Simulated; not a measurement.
# Relaxation around Cr on the In site in InP

Cr on the In site in InP, a crystal with space group F4̄3m: neutral, in a supercell of 64 atoms whose total spin moment was set to 3 μB. The atoms were relaxed with PBE.

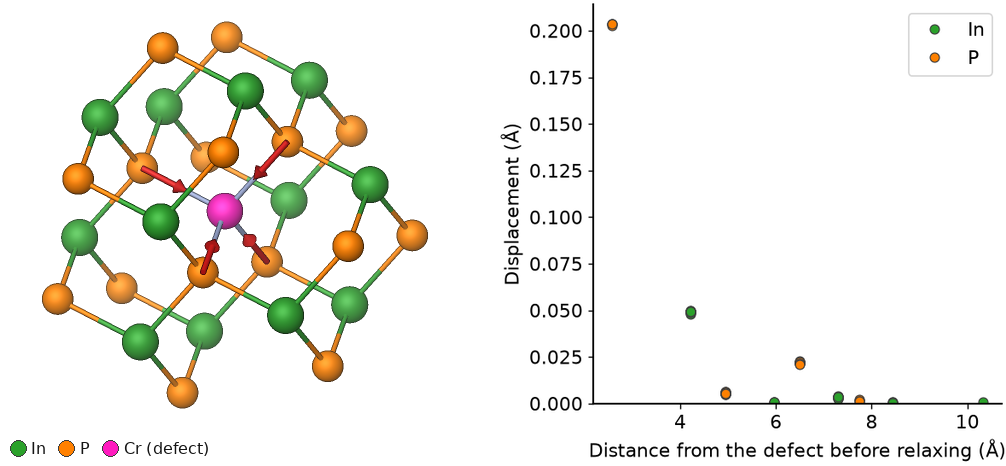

Left: the surroundings of the defect before relaxing, with arrows 7 times as long as the displacements. Right: how far each other atom moves.

The nearest neighbours of the Cr atom are four P. Their distance from it shrinks from 2.58 to 2.38 Å on average. The largest displacement of another atom is 0.20 Å; beyond 6.0 Å, half the shortest distance between a defect and its periodic image, no atom moves by more than 0.03 Å.

Measured cost: 15 s on 1 × NVIDIA GB200 with 32 threads of Arm Neoverse V2, shared host (relaxation of atoms, PBE, spin-polarised, CrIn31P32, 64 atoms, k-mesh 2×2×2, cutoff 420 eV).
